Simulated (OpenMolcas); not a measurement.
## Multiconfigurational calculation for V²⁺

V²⁺, among 4 point charges of −2 e at 1.94 Å, square (D4h), whose field is part of the energies. Computed at this level: state-averaged CASSCF, active space 3 electrons in the shell 3d, basis ANO-RCC-VDZP, DKH2 scalar Hamiltonian, spin-orbit coupling by RASSI with atomic mean-field integrals (OpenMolcas).

The input:
```
&GATEWAY
Coord
1

V 0.0 0.0 0.0
Basis=ANO-RCC-VDZP
Group=XYZ
NoMove
AngMom=0.0 0.0 0.0
AMFI
XField
2 Angstrom 0
1.940000 0.000000 0.000000 -2.000000
0.000000 1.940000 0.000000 -2.000000
&SEWARD
&RASSCF
FileOrb=start.orb
Symmetry=1
Spin=4
nActEl=3 0 0
Inactive=3 6
Ras2=5 0
CIRoot=10 10 1
SDav=10
CIMx=300
Iter=120 100
PrWF=0.3
OrbListing=Nothing
MaxOrb=0
SupSym
1
10 4 5 6 7 8 11 12 13 14 15
0
>>> COPY $Project.JobIph JOB001
&RASSCF
FileOrb=start.orb
Symmetry=1
Spin=2
nActEl=3 0 0
Inactive=3 6
Ras2=5 0
CIRoot=40 40 1
SDav=40
CIMx=300
Iter=120 100
PrWF=0.3
OrbListing=Nothing
MaxOrb=0
SupSym
1
10 4 5 6 7 8 11 12 13 14 15
0
>>> COPY $Project.JobIph JOB002
&RASSI
NrOfJobIphs=2 10 40
1 2 3 4 5 6 7 8 9 10
1 2 3 4 5 6 7 8 9 10 11 12 13 14 15 16 17 18 19 20 21 22 23 24 25 26 27
28 29 30 31 32 33 34 35 36 37 38 39 40
IphNames
JOB001
JOB002
EJob
SpinOrbit
DIPRint=1.0
SOCoupling=1000.0
Subsets=2
Property=9
'ANGMOM' 1 'ANGMOM' 2 'ANGMOM' 3 'MLTPL  1' 1 'MLTPL  1' 2 'MLTPL  1' 3
'AMFI' 1 'AMFI' 2 'AMFI' 3
SOProperty=3
'ANGMOM' 1 'ANGMOM' 2 'ANGMOM' 3
```

The file start.orb holds starting orbitals from an earlier step. A driver script formed the levels outside the program, from RASSI's spin-orbit matrix and the active-space energies, averaged over the components of each term or state.

Hardware: 1 CPU thread, shared host.

Run as:
```bash
OMP_NUM_THREADS=1 MOLCAS_MEM=1689 MOLCAS_PROJECT=a pymolcas a.inp > a.log  # once for each step of the input, in one work folder
```

The program's output (extracts):
```
--- SEWARD ---
Basis set label: V.ANO-RCC...5S4P2D1F.

      Electronic valence basis set:
      ------------------
      Associated Effective Charge  23.000000 au
      Associated Actual Charge     23.000000 au
      Nuclear Model: Point charge

      Shell  nPrim  nBasis  Cartesian Spherical Contaminant
         s      21       5        X
         p      15       4        X
         d      10       2                 X
         f       6       1                 X
                  Relativistic Douglas-Kroll-Hess integrals:
                    - DKH order of Hamiltonian: 2
                    - DKH order of Properties : 0
                  Atomic mean-field integrals
--- RASSCF ---
Wave function specifications:
      -----------------------------

      Number of closed shell electrons          18
      Number of electrons in active shells       3
      Max number of holes in RAS1 space          0
      Max nr of electrons in RAS3 space          0
      Number of inactive orbitals                9
      Number of active orbitals                  5
      Number of secondary orbitals              20
      Spin quantum number                      1.5
      State symmetry                             1
Orbital specifications:
      -----------------------

      Symmetry species                           1   2
                                                ag  au
      Frozen orbitals                            0   0
      Inactive orbitals                          3   6
      Active orbitals                            5   0
      RAS1 orbitals                              0   0
      RAS2 orbitals                              5   0
      RAS3 orbitals                              0   0
      Secondary orbitals                         7  13
      Deleted orbitals                           0   0
      Number of basis functions                 15  19
      Number of CSFs                            10
      Number of root(s) required                10
      Iter CI   SX   CI       RASSCF       Energy    max ROT     max BLB   max BLB  Level Ln srch  Step   QN
          iter iter root      energy       change     param      element    value   shift minimum  type update
 Nr of preliminary CI iterations:   1
        1   1    7    0  -951.73584519    0.00E+00  -2.33E-01*   5  11 2 -1.49E-01*  0.00   0.00    SX    NO
        2   1    7    0  -951.77165746   -3.58E-02*  1.04E-01*   6  12 2  1.27E-01*  0.12   0.00    SX    NO
        3   1    6    0  -951.77837467   -6.72E-03* -7.30E-02    5  11 2 -7.53E-02*  0.01   0.00    SX    NO
        4   1    6    0  -951.78063209   -2.26E-03*  5.72E-02    6  12 2  5.89E-02*  0.08   0.00    SX    NO
        5   1    6    0  -951.78229782   -1.67E-03* -2.22E-02    5  11 2 -4.41E-02*  0.02   0.57    LS   YES
        6   1    5    0  -951.78444264   -2.14E-03* -2.15E-03    5  11 2 -4.25E-03*  0.04   1.10    QN   YES
        7   1    4    0  -951.78446015   -1.75E-05* -2.33E-05    4  10 2 -1.19E-04*  0.05   1.01    QN   YES
        8   1    3    0  -951.78446016   -7.81E-09  -4.62E-06    6  12 2  1.78E-05   0.05   1.13    QN   YES
      Convergence after  8 iterations
        9   1    3    0  -951.78446016   -2.19E-10  -4.62E-06    6  12 2  2.30E-06   0.05   1.13    QN   YES
      Natural orbitals and occupation numbers for root  1
      sym 1:   0.037930   0.962070   1.000000   0.962070   0.037930
      Natural orbitals and occupation numbers for root  2
      sym 1:   1.000000   1.000000   0.000000   1.000000   0.000000
      Natural orbitals and occupation numbers for root  3
      sym 1:   0.945060   0.945060   1.000000   0.054940   0.054940
::    RASSCF root number  1 Total energy:   -951.85247494
::    RASSCF root number  2 Total energy:   -951.83767493
::    RASSCF root number  3 Total energy:   -951.83292413
::    RASSCF root number  4 Total energy:   -951.83292413
::    RASSCF root number  5 Total energy:   -951.80166458
::    RASSCF root number  6 Total energy:   -951.79392249
::    RASSCF root number  7 Total energy:   -951.79392249
::    RASSCF root number  8 Total energy:   -951.71913737
::    RASSCF root number  9 Total energy:   -951.68997826
::    RASSCF root number 10 Total energy:   -951.68997826
--- RASSCF ---
Wave function specifications:
      -----------------------------

      Number of closed shell electrons          18
      Number of electrons in active shells       3
      Max number of holes in RAS1 space          0
      Max nr of electrons in RAS3 space          0
      Number of inactive orbitals                9
      Number of active orbitals                  5
      Number of secondary orbitals              20
      Spin quantum number                      0.5
      State symmetry                             1
Orbital specifications:
      -----------------------

      Symmetry species                           1   2
                                                ag  au
      Frozen orbitals                            0   0
      Inactive orbitals                          3   6
      Active orbitals                            5   0
      RAS1 orbitals                              0   0
      RAS2 orbitals                              5   0
      RAS3 orbitals                              0   0
      Secondary orbitals                         7  13
      Deleted orbitals                           0   0
      Number of basis functions                 15  19
      Number of CSFs                            40
      Number of root(s) required                40
      Iter CI   SX   CI       RASSCF       Energy    max ROT     max BLB   max BLB  Level Ln srch  Step   QN
          iter iter root      energy       change     param      element    value   shift minimum  type update
 Nr of preliminary CI iterations:   1
        1   1    4    0  -951.69135784    0.00E+00   3.35E-02    6  13 1 -1.03E-02*  0.01   0.00    SX    NO
        2   1    6    0  -951.69193081   -5.73E-04*  2.59E-02    4  12 2 -2.55E-02*  0.00   0.00    SX    NO
        3   1    6    0  -951.69205764   -1.27E-04* -2.54E-02    4  12 2  1.98E-02*  0.00   0.00    SX    NO
        4   1    6    0  -951.69210909   -5.15E-05* -2.34E-02    4  12 2 -1.89E-02*  0.00   0.00    SX    NO
        5   1    6    0  -951.69219242   -8.33E-05* -1.07E-02    4  12 2  1.74E-02*  0.00   0.52    LS   YES
        6   1    5    0  -951.69256290   -3.70E-04* -3.33E-04    6  11 2  8.84E-04*  0.00   1.04    QN   YES
        7   1    4    0  -951.69256355   -6.48E-07*  9.42E-06    6  11 2  3.04E-05   0.00   1.02    QN   YES
        8   1    3    0  -951.69256355   -6.05E-10  -1.29E-06    5  10 2  1.80E-06   0.00   1.03    QN   YES
      Convergence after  8 iterations
        9   1    3    0  -951.69256355   -4.77E-12  -1.29E-06    4   9 2 -1.11E-07   0.00   1.03    QN   YES
      Natural orbitals and occupation numbers for root  1
      sym 1:   0.047420   0.979387   0.080865   1.862616   0.029712
      Natural orbitals and occupation numbers for root  2
      sym 1:   0.047420   1.862616   0.080865   0.979387   0.029712
      Natural orbitals and occupation numbers for root  3
      sym 1:   0.061626   0.986232   0.942271   0.986232   0.023639
::    RASSCF root number  1 Total energy:   -951.80168647
::    RASSCF root number  2 Total energy:   -951.80168647
::    RASSCF root number  3 Total energy:   -951.79727317
::    RASSCF root number  4 Total energy:   -951.79076433
::    RASSCF root number  5 Total energy:   -951.78843724
::    RASSCF root number  6 Total energy:   -951.78574996
::    RASSCF root number  7 Total energy:   -951.78084926
::    RASSCF root number  8 Total energy:   -951.78084926
::    RASSCF root number  9 Total energy:   -951.76402833
::    RASSCF root number 10 Total energy:   -951.76125840
::    RASSCF root number 11 Total energy:   -951.76042312
::    RASSCF root number 12 Total energy:   -951.75729399
::    RASSCF root number 13 Total energy:   -951.75729399
::    RASSCF root number 14 Total energy:   -951.75380448
::    RASSCF root number 15 Total energy:   -951.75118992
::    RASSCF root number 16 Total energy:   -951.75118992
::    RASSCF root number 17 Total energy:   -951.72433921
::    RASSCF root number 18 Total energy:   -951.72239423
::    RASSCF root number 19 Total energy:   -951.71792726
::    RASSCF root number 20 Total energy:   -951.71606105
::    RASSCF root number 21 Total energy:   -951.71606105
::    RASSCF root number 22 Total energy:   -951.70336019
::    RASSCF root number 23 Total energy:   -951.69833944
::    RASSCF root number 24 Total energy:   -951.69833944
::    RASSCF root number 25 Total energy:   -951.68043545
::    RASSCF root number 26 Total energy:   -951.66539679
::    RASSCF root number 27 Total energy:   -951.65989612
::    RASSCF root number 28 Total energy:   -951.65989612
::    RASSCF root number 29 Total energy:   -951.65720351
::    RASSCF root number 30 Total energy:   -951.65674418
--- RASSI ---
SPIN-FREE ENERGIES:
  (Shifted by EMIN (a.u.) =       -951.8524749428)

 SF State       Relative EMIN(au)   Rel lowest level(eV)    D:o, cm**(-1)      L_eff

     1             0.0000000000        0.0000000000              0.0000         1.9
     2             0.0148000098        0.4027287821           3248.2267         3.0
     3             0.0195508175        0.5320048459           4290.9085         2.9
     4             0.0195508175        0.5320048459           4290.9085         2.9
    11             0.0507884752        1.3820248167          11146.7819         3.9
    12             0.0507884752        1.3820248167          11146.7819         3.9
     5             0.0508103652        1.3826204728          11151.5862         3.0
    13             0.0552017765        1.5021168605          12115.3895         4.6
     7             0.0585524567        1.5932935137          12850.7788         2.8
     6             0.0585524567        1.5932935137          12850.7788         2.8
    14             0.0617106084        1.6792311997          13543.9130         3.6
    15             0.0640376994        1.7425545740          14054.6505         3.8
    16             0.0667249814        1.8156792410          14644.4407         3.8
    17             0.0716256878        1.9490342550          15720.0214         3.9
    18             0.0716256878        1.9490342550          15720.0214         3.9
    19             0.0884466124        2.4067549319          19411.7876         4.2
    20             0.0912165430        2.4821285840          20019.7172         3.5
    21             0.0920518276        2.5048578346          20203.0409         3.9
    22             0.0951809563        2.5900057640          20889.8053         3.4
    23             0.0951809563        2.5900057640          20889.8053         3.4
    24             0.0986704658        2.6849601568          21655.6641         4.0
    25             0.1012850267        2.7561059837          22229.4939         3.6
    26             0.1012850267        2.7561059837          22229.4939         3.6
    27             0.1281357363        3.4867510136          28122.5435         3.3
    28             0.1300807144        3.5396765624          28549.4168         4.1
     8             0.1333375741        3.6283002304          29264.2149         2.4
    29             0.1345476805        3.6612289028          29529.8026         2.6
    30             0.1364138916        3.7120110926          29939.3886         4.2
    31             0.1364138916        3.7120110926          29939.3886         4.2
    32             0.1491147495        4.0576190430          32726.9047         3.0
    33             0.1541355007        4.1942406450          33828.8322         3.3
    34             0.1541355007        4.1942406450          33828.8322         3.3
    10             0.1624966828        4.4217599982          35663.8995         1.4
     9             0.1624966828        4.4217599982          35663.8995         1.4
    35             0.1720394921        4.6814330700          37758.3041         3.1
    36             0.1870781556        5.0906559501          41058.9092         3.8
    37             0.1925788253        5.2403367993          42266.1667         4.4
    38             0.1925788253        5.2403367993          42266.1667         4.4
    39             0.1952714289        5.3136062756          42857.1249         2.8
    40             0.1957307675        5.3261055137          42957.9380         4.7
Eigenvalues of complex Hamiltonian:
   -----------------------------------
  (Shifted by EMIN (a.u.) =       -951.8524749428)

 SO State       Relative EMIN(au)   Rel lowest level(eV)    D:o, cm**(-1)     J-value

     1            -0.0000351471        0.0000000000              0.0000         2.2
     2            -0.0000351471        0.0000000000              0.0000         2.2
     3            -0.0000324203        0.0000742018              0.5985         2.5
     4            -0.0000324203        0.0000742018              0.5985         2.5
     5             0.0146155217        0.3986650097           3215.4502         2.5
     6             0.0146155217        0.3986650097           3215.4502         2.5
     7             0.0146975941        0.4008983117           3233.4629         2.5
     8             0.0146975941        0.4008983117           3233.4629         2.5
     9             0.0188152892        0.5129465047           4137.1926         2.2
    10             0.0188152892        0.5129465047           4137.1926         2.2
    11             0.0193818994        0.5283647529           4261.5491         2.7
    12             0.0193818994        0.5283647529           4261.5491         2.7
    13             0.0198524652        0.5411695018           4364.8264         2.6
    14             0.0198524652        0.5411695018           4364.8264         2.6
    15             0.0202751364        0.5526709704           4457.5920         2.1
    16             0.0202751364        0.5526709704           4457.5920         2.1
    17             0.0501868362        1.3666097854          11022.4513         3.5
    18             0.0501868362        1.3666097854          11022.4513         3.5
    19             0.0503636325        1.3714206592          11061.2536         3.1
    20             0.0503636325        1.3714206592          11061.2536         3.1
    21             0.0508975849        1.3859502434          11178.4426         3.1
    22             0.0508975849        1.3859502434          11178.4426         3.1
    23             0.0514962787        1.4022415325          11309.8407         3.5
    24             0.0514962787        1.4022415325          11309.8407         3.5
    25             0.0551458144        1.5015504590          12110.8212         4.6
    26             0.0551458144        1.5015504590          12110.8212         4.6
    27             0.0585016340        1.5928669616          12847.3385         2.6
    28             0.0585016340        1.5928669616          12847.3385         2.6
    29             0.0585318707        1.5936897447          12853.9747         2.7
    30             0.0585318707        1.5936897447          12853.9747         2.7
    31             0.0585782684        1.5949522899          12864.1578         2.9
    32             0.0585782684        1.5949522899          12864.1578         2.9
    33             0.0585914827        1.5953118693          12867.0580         3.0
    34             0.0585914827        1.5953118693          12867.0580         3.0
    35             0.0617422927        1.6810497774          13558.5808         3.2
    36             0.0617422927        1.6810497774          13558.5808         3.2
    37             0.0640568631        1.7440324446          14066.5703         3.4
    38             0.0640568631        1.7440324446          14066.5703         3.4
    39             0.0668274330        1.8194234926          14674.6401         3.8
    40             0.0668274330        1.8194234926          14674.6401         3.8
    41             0.0713274108        1.9418741285          15662.2711         3.8
Weights of the five most important spin-orbit-free states for each spin-orbit state.

 SO State  Total energy (au)           Spin-free states, spin, and weights
 -------------------------------------------------------------------------------------------------------
    1        -0.000035       1 1.5  0.9993    3 1.5  0.0001    4 1.5  0.0001   12 0.5  0.0001   11 0.5  0.0001
    2        -0.000035       1 1.5  0.9993    4 1.5  0.0001    3 1.5  0.0001   12 0.5  0.0001   11 0.5  0.0001
    3        -0.000032       1 1.5  0.9992    3 1.5  0.0002    4 1.5  0.0002    6 1.5  0.0001    7 1.5  0.0001
    4        -0.000032       1 1.5  0.9992    4 1.5  0.0002    3 1.5  0.0002    6 1.5  0.0001    7 1.5  0.0001
    5         0.014616       2 1.5  0.9641    4 1.5  0.0178    3 1.5  0.0178   27 0.5  0.0001    5 1.5  0.0001
    6         0.014616       2 1.5  0.9641    3 1.5  0.0178    4 1.5  0.0178   27 0.5  0.0001    5 1.5  0.0001
    7         0.014698       2 1.5  0.9875    4 1.5  0.0058    3 1.5  0.0058    5 1.5  0.0006   12 0.5  0.0001
    8         0.014698       2 1.5  0.9875    4 1.5  0.0058    3 1.5  0.0058    5 1.5  0.0006   12 0.5  0.0001
    9         0.018815       3 1.5  0.4931    4 1.5  0.4931    2 1.5  0.0128    6 1.5  0.0002    7 1.5  0.0002
   10         0.018815       4 1.5  0.4931    3 1.5  0.4931    2 1.5  0.0128    7 1.5  0.0002    6 1.5  0.0002
   11         0.019382       3 1.5  0.4883    4 1.5  0.4883    2 1.5  0.0227    1 1.5  0.0002   14 0.5  0.0001
   12         0.019382       4 1.5  0.4883    3 1.5  0.4883    2 1.5  0.0227    1 1.5  0.0002   14 0.5  0.0001
```

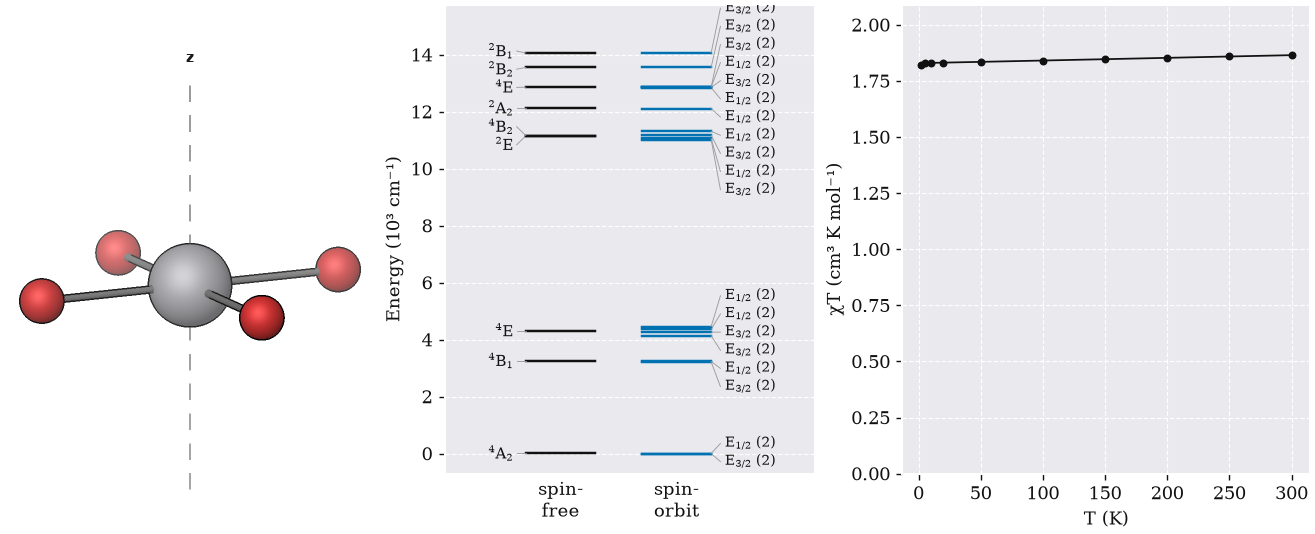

**Figure 1.** V²⁺ (3d³) among 4 point charges of −2 e at 1.94 Å, arranged as: square (D4h), with its levels and susceptibility. Labels give the representation in O, Td, D4 or D3 as the site allows (double group for half-integer spin) where it could be assigned and, in brackets, the degeneracy; spin-free states, where drawn, share the zero of the spin-orbit levels. Powder susceptibility by Van Vleck's formula. The ground level is E₃/₂, a Kramers doublet, 100 % from states of spin multiplicity 4. Its principal g values are 0.00, 0.00 and 6.00, easy-axis. The next level lies at 0.60 cm⁻¹ (E₁/₂). The lowest spin-free state is ⁴A₂; of the same spin there follow at 3,250 cm⁻¹ (⁴B₁), 4,290 cm⁻¹ (⁴E) and 11,200 cm⁻¹ (⁴B₂) above it. χT is 1.82 cm³ K mol⁻¹ at 2 K and 1.86 at 300 K, an effective moment of 3.86 μB.

Results in brief:

- outcome: converged
- energy of the lowest spin-free term: −951.85247 hartree
- energy of the lowest spin-orbit level: −951.85251 hartree
- largest spread among components of a term: 0.0 cm⁻¹
- wall time: 8.9 s

Remarks:

Without dynamic correlation the splittings between terms come out too large, often by 20 to 50 %. Limits: point charges lack covalency, field too small at true ligand charges.
